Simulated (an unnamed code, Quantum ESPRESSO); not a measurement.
# Bilayer H-MoS2: surface electronic structure, part 3 of 6

Wanted: the bands by layer, the work function or ionisation potential, and valence spectra of bilayer H-MoS2.

What experiments report for this system:
- Band energy, valence band maximum at Gamma relative to Fermi level, bilayer: -1.25 eV (ARPES; CVD bilayer flake transferred onto epitaxial graphene on SiC; 300 K; Referenced to the Fermi level, so depends on doping and band alignment with the graphene/SiC substrate). “Large area molybdenum disulphide- epitaxial graphene vertical Van der Waals heterostructures”, 2016, pmc:4894673.
- Band energy, splitting of the two upper valence bands at Gamma (interlayer coupling of S pz): 720 meV (static ARPES, 80 eV photons; epitaxial bilayer on Ag(111); 70 K; Bilayer supported on metallic Ag(111), not freestanding). “Momentum-resolved linear dichroism in bilayer MoS2”, 2019, arxiv:1910.01848.
- Band energy, shift of valence band maximum towards Fermi level from monolayer to bilayer: 0.15 eV (spatially resolved valence-band photoemission (XPEEM); APCVD-grown islands on graphite; 20 K; Difference between two island locations on HOPG, from angle-integrated spectra relative to Fermi level; measurement temperature not shown in the passage). “Inter-Layer Coupling Induced Valence Band Edge Shift in Mono- to Few-Layer MoS2”, 2017, pmc:5233980.

The unnamed code and Quantum ESPRESSO 7.5; DFT, PBEsol, plane-wave PAW, default files, scalar-relativistic (the session's first sound run).

So far, gap on the k-mesh (eV): step 2 (the crystal that the slab is cut from) 0.841.

### 4. Layer-resolved bands, DOS and potential

This is the main run. States are solved along the surface zone's path and weighed by where they lie along the normal, since photoemission sees the top layers.

input.yaml reads:

```yaml
crystal:
  lattice:
    - [3.1128626619, 0.0, 0.0]
    - [-1.556431331, 2.6958181437, 0.0]
    - [0.0, 0.0, 24.292296]
  atoms:
    - { symbol: S, position: [0.3333333333, 0.6666666667, 0.6850884435] }
    - { symbol: Mo, position: [0.6666666667, 0.3333333333, 0.6207038907] }
    - { symbol: S, position: [0.3333333333, 0.6666666667, 0.556332152] }
    - { symbol: S, position: [0.6666666667, 0.3333333333, 0.443667848] }
    - { symbol: Mo, position: [0.3333333333, 0.6666666667, 0.3792961093] }
    - { symbol: S, position: [0.6666666667, 0.3333333333, 0.3149115565] }
kpoints:
  mp_grid: { grid: [12, 12, 1] }
scf:
  occupations: { method: fermi_dirac, width: 0.02 }
  n_extra_bands: 8
hamiltonian:
  xc: pbesol
  pseudopotentials: { kind: paw }
output:
  forces: true
  write_potential: true
  volumetric_format: []
  efg: { contact_densities: true }
  dos:
    projected: true
    de: 0.05
    e_range: [-30, 12]
    method: { smearing: { sigma: 0.12, scheme: gaussian } }
  eigenstates:
    kpoints:
      - [0.33333333, 0.33333333, 0.0]
      - [0.31666667, 0.31666667, 0.0]
      - [0.3, 0.3, 0.0]
      - [0.28333333, 0.28333333, 0.0]
      - [0.26666667, 0.26666667, 0.0]
      - [0.25, 0.25, 0.0]
      # [... 40 more points ...]
      - [0.36666667, 0.26666667, 0.0]
      - [0.35, 0.3, 0.0]
    e_range: [-8.0, 6.0]
    unfold:
      supercell_matrix: [[1, 0, 0], [0, 1, 0], [0, 0, 1]]
      layers:
        axis: 3
        edges: [0.150251, 0.411482, 0.411582, 0.588417, 0.588517, 0.849749]
```

The run is started by

```console
> dft run input.yaml --threads 4 --pin off --max-ram 12288MiB --backend cpu --events-out ev --progress --plain --runs-dir out
```

Numbers of over 12 decimals in the logs are rounded to 6 here.

Log:

```text
[...]
Crystal: 6 atoms, lattice volume = 203.854 Å³
Basis set: ecut = 420 eV, 3957 PW (Γ), exchange–correlation on 48×48×360 points (8 copies of the dense FFT grid, shifted against one another)
Bands: 34, of which v1, the nominal top of the filled ones, is band 26 counted from 1 (25 counted from 0)
Symmetry: 12 space group operations
[...]
k-points: 19 of 144
[...]
SCF iter   1: F=—  HF=-13340.265168 eV  |F-HF|=—  |Δ(HF+E_count)|=         —  Δρ=5.28e-3  dr2=1.26e-1  ethr=1.77e-3  ⟨swp⟩=11.9  Hψ=3957  notcnv=0
[...]
SCF iter   9: F=-13340.262683 eV  HF=-13340.262683 eV  |F-HF|=1.17e-8  |Δ(HF+E_count)|=   4.19e-8  Δρ=2.59e-6  dr2=6.61e-9  ethr=1.92e-10  ⟨swp⟩=17.8  Hψ=5658  notcnv=0
SCF 1 converged in 9 iterations: F = -13340.262683 eV  dr2 = 6.61e-9
[...]
NSCF: frozen V_eff on 48 k-points
SCF converged after 9 iterations
Free energy (F): -13340.262683 eV
[...]
Internal energy: -13340.262683 eV  (E = F + TS)
E sigma→0 (E₀):  -13340.262683 eV
Fermi energy:    3.633004 eV
[...]
--- Forces (eV/Å), atoms counted from 1 ---
  atom   1  S     -0.00000000     0.00000000     0.07696587
  atom   2  Mo     0.00000000     0.00000000     0.09691413
  atom   3  S     -0.00000000     0.00000000     0.03673837
  atom   4  S      0.00000000    -0.00000000    -0.03673837
  atom   5  Mo    -0.00000000     0.00000000    -0.09691413
  atom   6  S      0.00000000    -0.00000000    -0.07696587
  max |Σ_I F_I| component: 2.78e-17 eV/Å
[...]
atom   1  S  V_zz =    -5.775047   η = 0.0000   by run symmetry: allowed
            electrostatic potential = -1628.282217 V   contact ρ = 19704.001217 e/Å³
  atom   2  Mo V_zz =    -7.291669   η = 0.0000   by run symmetry: allowed
            electrostatic potential = -6342.982798 V   contact ρ = 594306.109020 e/Å³
  atom   3  S  V_zz =    -4.883860   η = 0.0000   by run symmetry: allowed
            electrostatic potential = -1628.248234 V   contact ρ = 19704.385067 e/Å³
  atom   4  S  V_zz =    -4.883860   η = 0.0000   by run symmetry: allowed
            electrostatic potential = -1628.248234 V   contact ρ = 19704.385067 e/Å³
  atom   5  Mo V_zz =    -7.291669   η = 0.0000   by run symmetry: allowed
            electrostatic potential = -6342.982798 V   contact ρ = 594306.109020 e/Å³
  atom   6  S  V_zz =    -5.775047   η = 0.0000   by run symmetry: allowed
            electrostatic potential = -1628.282217 V   contact ρ = 19704.001217 e/Å³
--- Band table (eV; the first three rows and the last of 19) ---
  k-point 0: bands = [... 22 lower, 1.1047, 1.2269, 2.1311, 3.1417, 5.4171, 5.4171, 5.4592, 5.4592, ... 4 higher]
  k-point 1: bands = [... 22 lower, 1.2051, 1.5966, 2.1292, 2.9543, 5.3052, 5.3214, 5.4092, 5.4477, ... 4 higher]
  k-point 2: bands = [... 22 lower, 1.2036, 1.6465, 2.0155, 2.3675, 4.8103, 5.0556, 5.1665, 5.2040, ... 4 higher]
  k-point 18: bands = [... 22 lower, 0.3618, 0.3618, 2.4107, 2.5630, 4.4149, 4.4149, 5.0663, 5.8583, ... 4 higher]
```

The job ended after 8.3 s (4 threads of Arm Neoverse V1, shared host; peak memory 0.63 GiB; 31 s of CPU time).

This step gave:

```yaml
free_energy: -13340.2627 eV
share_of_occupied_states_in_no_projected_shell: 0.0114 of the occupied states in the window
```

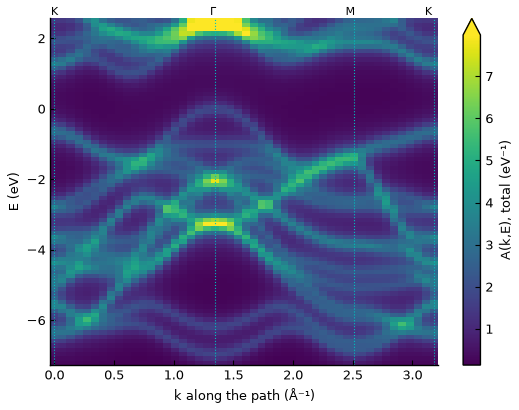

A(k,E), total over k along the path and E. Zero: valence-band maximum.

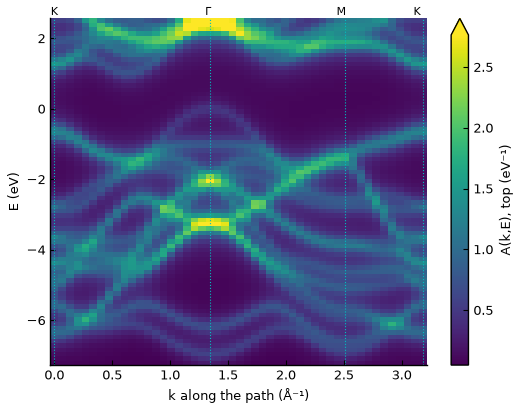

A(k,E), top over k along the path and E. Zero: valence-band maximum.

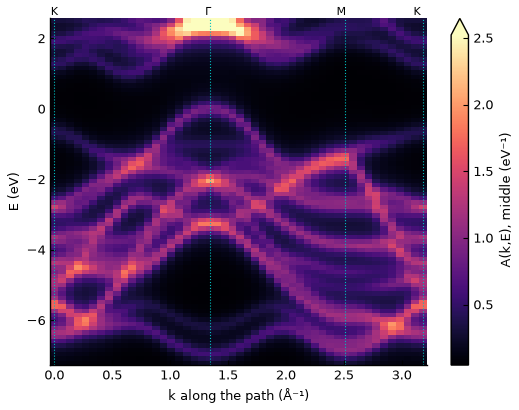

A(k,E), middle over k along the path and E. Zero: valence-band maximum.

Peaks of A(k,E) at the labelled points: for each region the eleven nearest the zero at most, each over 6 % of that point's highest, and the highest may be left out; weight and spread sum the levels within three half widths or 0.3 eV, so near peaks share levels. Peaks of the spectral function, the first 40 of 73 rows:

```csv
point,weight on,E (eV),A (1/eV),weight near the peak,rms spread of levels (eV)
K,total,-6.35,3.089,2,0.077
K,total,-5.55,3.849,3,0.24
K,total,-4.87,3.259,4,0.293
K,total,-4.37,4.001,3,0.212
K,total,-3.67,3.736,2,0
K,total,-2.79,3.485,2,0
K,total,-0.65,2.909,2,0.076
K,total,1.27,3.458,2,0
K,total,1.91,2.109,1,0
K,top,-6.33,0.965,0.629,0.077
K,top,-5.55,1.001,0.825,0.25
K,top,-4.87,1.027,1.33,0.295
K,top,-4.37,1.36,0.996,0.207
K,top,-3.67,1.271,0.686,0
K,top,-2.79,1.028,0.58,0
K,top,-0.65,1.259,0.872,0.076
K,top,1.27,1.494,0.875,0
K,top,1.91,0.766,0.346,0
K,middle,-5.55,1.845,1.348,0.219
K,middle,-4.87,1.204,1.339,0.289
K,middle,-4.37,1.28,1.007,0.219
K,middle,-3.67,1.194,0.627,0
K,middle,-2.79,1.427,0.839,0
K,middle,-0.67,0.391,0.255,0.076
K,middle,1.27,0.468,0.248,0
K,middle,1.93,0.577,0.308,0
Γ,total,-6.97,1.732,1,0
Γ,total,-6.19,1.755,1,0
Γ,total,-3.25,8.169,5,0.014
Γ,total,-2.05,7.689,5,0.061
Γ,total,-1.01,2.059,1,0
Γ,total,-0.01,1.846,1,0
Γ,total,2.35,8.953,8,0.149
Γ,top,-6.97,0.58,0.33,0
Γ,top,-6.19,0.707,0.409,0
Γ,top,-3.25,3.151,1.931,0.013
Γ,top,-2.05,2.812,1.833,0.062
Γ,top,-1.01,0.807,0.404,0
Γ,top,-0.01,0.476,0.24,0
Γ,top,2.39,2.978,2.651,0.144
```

The DOS has structure finer than the step of the table below, so its rows give means over 2 eV, whole bins alone (the curve runs from -16.9 to 2.22 eV). Peaks (eV: height): total -12.8: 9.55, -3.8: 8.25, -1.5: 7.19, 1.8: 9.29; S 3p -5.9: 3.90, -4.5: 4.11, -3.8: 4.95, -2.5: 4.51; Mo 4d -3.8: 2.90, -2.6: 2.23, -1.4: 3.70, 1.8: 6.03; S 3s -12.8: 7.58; Mo 5p* -3.8: 0.151, -2.3: 0.155, -1.4: 0.166, 2.1: 0.406.

* holds the states left over by the projection beside any projected weight of its own. The DOS by E, zero at the valence-band maximum; means over each step; values in states/eV/cell:

```csv
E (eV),total,S 3p,Mo 4d,S 3s,Mo 5p*,Mo 5s
-14,2.13,0.0854,0.148,1.59,0.0250,0.278
-12,1.83,0.0394,0.295,1.46,0.0154,0.0229
-10,0,0,0,0,0,0
-8,0.00818,0.00523,0.00205,3.5e-4,1.0e-4,4.6e-4
-6,3.40,2.14,1.03,0.0875,0.0550,0.0891
-4,4.87,2.87,1.61,0.208,0.0956,0.0818
-2,5.27,3.14,1.86,0.120,0.122,0.0320
0,0.480,0.160,0.298,0.00963,0.00955,0.00296
```

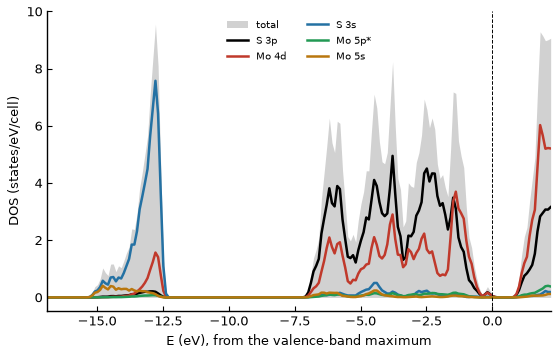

DOS against E.

This run's widths, added to any smearing of the DOS itself: Gaussian 0.2 eV, Lorentzian 0.2 eV. The intensity by binding energy, zero at the valence-band maximum; values in % of the maximum within 13 eV:

```csv
binding energy (eV),21.2 eV,60 eV,1486.7 eV,9251.7 eV
-1,1.18,0.835,0.466,0.114
0,5.14,3.43,2.07,0.484
1,64.5,42.0,25.1,4.33
2,67.4,50.1,23.3,5.04
3,69.2,49.1,25.8,5.56
4,85.8,63.0,32.7,8.23
5,49.9,37.7,19.9,6.20
6,78.2,56.1,28.7,7.04
7,10.1,7.38,3.94,1.29
8,1.42,1.16,0.675,0.289
9,0.707,0.729,0.488,0.298
10,0.443,0.708,0.561,0.448
11,0.309,1.12,1.02,0.953
12,-,4.67,4.59,4.55
13,-,87.5,88.9,90.1
14,-,17.6,19.0,21.7
15,-,5.18,6.03,7.62
16,-,0.627,0.630,0.673
```

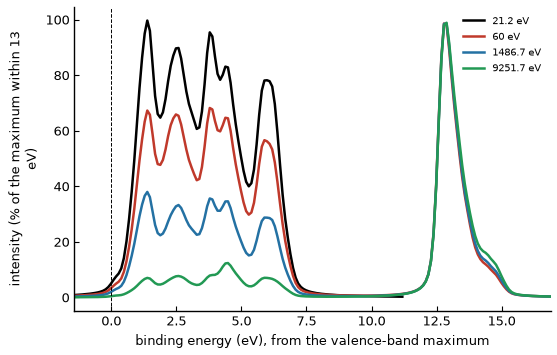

Intensity, plotted against binding energy.

Maxima picked by a test of local sharpness, so broad peaks and shoulders can be missing; peaks within 0.45 eV of a curve's cut are left out. Valence peaks, by row:

```csv
photon energy (eV),binding energy (eV),height (% of the maximum within 13 eV),main shell,its share (%)
21.2,5.909,78.42,Mo 4d,51.16
21.2,4.409,83.65,Mo 4d,50.5
21.2,3.809,96.27,Mo 4d,55.65
21.2,2.559,90.29,S 3p,50.02
21.2,1.409,100,Mo 4d,68.2
60,12.81,100,S 3s,82.86
60,5.909,56.76,S 3p,54.91
60,4.409,65.18,S 3p,52.38
60,3.809,68.9,S 3p,50.51
60,2.509,66.09,S 3p,56.76
60,1.409,67.74,Mo 4d,59.24
1487,12.81,100,S 3s,88.22
1487,5.909,28.86,Mo 4d,57.5
1487,4.459,34.94,Mo 4d,50.08
1487,3.809,35.99,Mo 4d,61.56
1487,2.559,33.37,Mo 4d,55.79
1487,1.409,38.01,Mo 4d,74.2
9252,12.86,100,S 3s,97.19
9252,5.909,7.115,S 3s,31.69
9252,4.459,12.52,S 3s,55.26
9252,2.559,7.758,S 3s,43.73
9252,1.409,7.086,Mo 4d,52.9
```

The planar mean, electrostatic potential oscillates, so the rows of the table below give means over windows of 1.89 Å about each position, cut where the curve ends. Its maxima inside the range that stand out by 2 % of the span (Å: eV): 8.4: -7.17, 10.1: -7.09, 12.1: 3.95, 14.2: -7.09, 15.9: -7.17. Its minima: 7.8: -8.94, 9.2: -19.8, 10.7: -8.97, 13.6: -8.97, 15.1: -19.8, 16.5: -8.94.

From the valence-band maximum. The planar mean, electrostatic potential by z; means over each step:

```csv
z (Å),"planar mean, electrostatic potential (eV)"
0.94,5.30
2.83,5.30
4.73,5.28
6.62,0.808
8.51,-12.2
10.40,-9.11
12.29,0.658
14.18,-11.1
16.07,-10.5
17.96,2.71
19.85,5.29
21.74,5.30
23.62,5.30
```

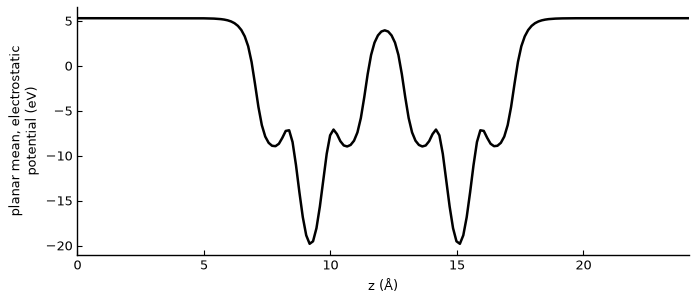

Planar mean, electrostatic potential against z.

The intensity has structure finer than the step of the table below, so its rows give means over 1 eV, whole bins alone (the curve runs from -16.9 to 1.42 eV). Peaks (eV: height): S K-beta -6.0: 77.4, -4.1: 92.1, -2.4: 99.9; S K-beta, E along x -6.0: 87.2, -3.9: 94.7; S K-beta, E along y -6.0: 87.2, -3.9: 94.7; S K-beta, E along z -4.5: 108, -2.3: 124; S L2,3 -12.9: 100.0.

Shapes are the site's partial DOS without matrix elements, which overweights lines from ligand s bands. Table of intensity by emission energy less the core level's binding energy, zero at the valence-band maximum; means over each step; values in % of the unpolarised maximum:

```csv
emission energy less the core level's binding energy (eV),S K-beta,"S K-beta, E along x","S K-beta, E along y","S K-beta, E along z","S L2,3",Mo L-beta2
-16,0.490,0.474,0.474,0.523,0.224,3.41
-15,1.05,0.984,0.984,1.19,5.62,6.00
-14,2.67,2.65,2.65,2.71,23.2,12.9
-13,4.04,3.75,3.75,4.63,78.2,22.1
-12,1.68,1.50,1.50,2.05,9.72,15.6
-11,1.29,1.27,1.27,1.32,0.282,8.88
-10,1.70,1.72,1.72,1.67,0.117,8.11
-9,2.70,2.77,2.77,2.58,0.0695,10.5
-8,5.79,6.00,6.00,5.36,0.0562,17.8
-7,27.4,29.2,29.2,23.8,0.557,38.2
-6,71.5,79.5,79.5,55.3,1.95,66.6
-5,72.9,68.8,68.8,81.1,3.86,81.4
-4,89.3,89.1,89.1,89.6,4.32,96.8
-3,85.2,83.2,83.2,89.3,2.37,99.1
-2,90.5,77.9,77.9,116,2.17,96.2
-1,43.8,36.8,36.8,57.9,0.912,79.8
0,10.2,8.22,8.22,14.0,0.169,39.0
```

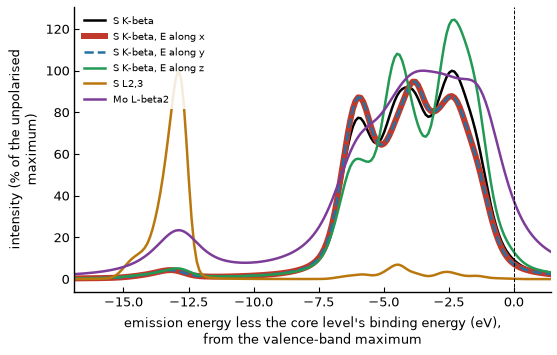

Intensity against emission energy less the core level's binding energy.

Sums over each group's atoms; left-over states aren't shared out by site. Site centres, by row:

```csv
group,element,shell,occupied states,centre of occupied part (eV),centre up to the window's top (eV)
layer 1,S,3s,1.746,-12.07,-11.83
layer 1,S,3p,4.217,-3.828,-3.089
layer 2,Mo,5s,0.5221,-10.36,-9.528
layer 2,Mo,4d,5.228,-4.198,-2.422
layer 3,S,3s,1.747,-12.07,-11.8
layer 3,S,3p,4.213,-3.948,-3.289
other layers,S,3s,3.493,-12.07,-11.82
other layers,S,3p,8.43,-3.888,-3.188
other layers,Mo,5s,0.5221,-10.36,-9.528
other layers,Mo,4d,5.228,-4.198,-2.422
```

Window up to 2.2 eV. Shell moments, by row:

```csv
element,shell,occupied states an atom,centre of occupied part (eV),rms width of occupied part (eV),centre up to the window's top (eV),rms width up to the window's top (eV)
S,3s,1.747,-12.07,3.104,-11.82,3.592
S,3p,4.215,-3.888,2.015,-3.188,2.662
Mo,5s,0.5221,-10.36,4.706,-9.528,5.483
Mo,5p*,0.321,-4.661,3.611,-2.726,4.242
Mo,4d,5.228,-4.198,3.153,-2.422,3.816
```

Shapes are the site's partial DOS without matrix elements, which overweights lines from ligand s bands. Emission peaks, by row:

```csv
line,energy (eV),height (%)
S K-beta,-5.959,77.52
S K-beta,-4.109,92.07
S K-beta,-2.359,100
"S K-beta, E along x",-5.959,87.4
"S K-beta, E along x",-3.859,94.91
"S K-beta, E along x",-2.409,87.87
"S K-beta, E along y",-5.959,87.4
"S K-beta, E along y",-3.859,94.91
"S K-beta, E along y",-2.409,87.87
"S K-beta, E along z",-6.009,57.76
"S K-beta, E along z",-4.459,108.3
"S K-beta, E along z",-2.309,124.6
"S L2,3",-12.86,100
"S L2,3",-4.459,6.972
Mo L-beta2,-12.86,23.49
Mo L-beta2,-3.509,100
```

Recipe: projected DOS times atomic cross section and asymmetry factor (linear light, 0° from the polarisation), occupied states only, Fermi edge at 300 K, a Lorentzian width of 0.2 eV growing by 0 eV per eV of binding energy, and a resolution of 0.2 eV. Each atom is damped by exp[−depth/(λ cos θ)], θ = 45° from the normal, λ from the universal curve. Curves are cut 10 eV under the photon energy, above any shell that the free atom's threshold puts out of reach, or at the lower edge of the window: 11.2 eV at 21.2 eV, 16.9 eV at 60 eV, 16.9 eV at 1486.7 eV and 16.9 eV at 9251.7 eV. A star in tables and legends marks shells that hold the states left over by the projection (1.1 % of the filled ones), a stand-in for orbitals that the files don't project on. Matrix elements of the solid and inelastic losses aren't modelled, nor non-dipole terms, which matter above 3 keV.

Share of each shell in the spectrum's area (%), by photon energy:

```csv
shell,21.2 eV,60 eV,1486.7 eV,9251.7 eV
S 3s,0.0,25.2,41.3,79.7
S 3p,45.1,38.2,18.2,4.3
Mo 5s,0.0,0.4,1.3,6.5
Mo 4d,54.8,36.3,38.9,9.1
```

Regions along c: top from 14.3 to 20.6 Å, middle from 10.0 to 14.3 Å.

States with weight above 0.08 nearest the zero at K of the zone, within the window kept, -7.0 to 2.5 eV (levels that the program groups as degenerate share a row):

```csv
E (eV),"weight, total","weight, top","weight, middle"
-5.56,2.00,0.49,1.02
-5.05,1.00,0.33,0.33
-4.82,1.00,0.30,0.39
-4.37,2.00,0.69,0.62
-3.67,2.00,0.69,0.63
-2.78,2.00,0.58,0.84
-0.73,1.00,0.43,0.14
-0.58,1.00,0.44,0.12
1.27,2.00,0.88,0.25
1.93,1.00,0.35,0.31
```

States with weight above 0.08 nearest the zero at Γ of the zone, within the window kept, -7.0 to 2.5 eV (levels that the program groups as degenerate share a row):

```csv
E (eV),"weight, total","weight, top","weight, middle"
-3.24,2.00,0.82,0.37
-3.23,2.00,0.83,0.34
-2.08,2.00,0.72,0.56
-2.04,2.00,0.73,0.55
-1.92,1.00,0.39,0.22
-1.01,1.00,0.40,0.19
0.00,1.00,0.24,0.52
2.27,2.00,0.53,0.94
2.32,2.00,0.70,0.60
2.50,2.00,0.80,0.40
```

States with weight above 0.08 nearest the zero at M of the zone, within the window kept, -7.0 to 2.5 eV (levels that the program groups as degenerate share a row):

```csv
E (eV),"weight, total","weight, top","weight, middle"
-2.78,1.00,0.29,0.42
-2.55,1.00,0.32,0.37
-1.58,1.00,0.29,0.42
-1.39,1.00,0.39,0.22
-1.39,1.00,0.29,0.42
-1.30,1.00,0.37,0.25
1.84,1.00,0.47,0.06
1.88,1.00,0.47,0.05
2.25,1.00,0.42,0.16
2.47,1.00,0.43,0.13
```

The largest force component on a free atom is 0.097 eV/Å. The relaxation held a dispersion term that this run leaves out, so the two needn't agree; the term doesn't enter the levels.

(Continued in part 4 of 6.)

[Logs are printed without paths, hosts, clocks, repeated set-up lines and the standing remarks that a program may print on its own settings, such as how far it seeks lower states.]

[Hosts, paths, dates, database ids (printed as entryN), source tags and the programs' standing remarks are cut or masked in the printed files.]

[Maps of the electrostatic potential energy from the unnamed code leave out the sawtooth potential of an applied field or a dipole correction, so their vacuum need not be flat; work functions include it.]
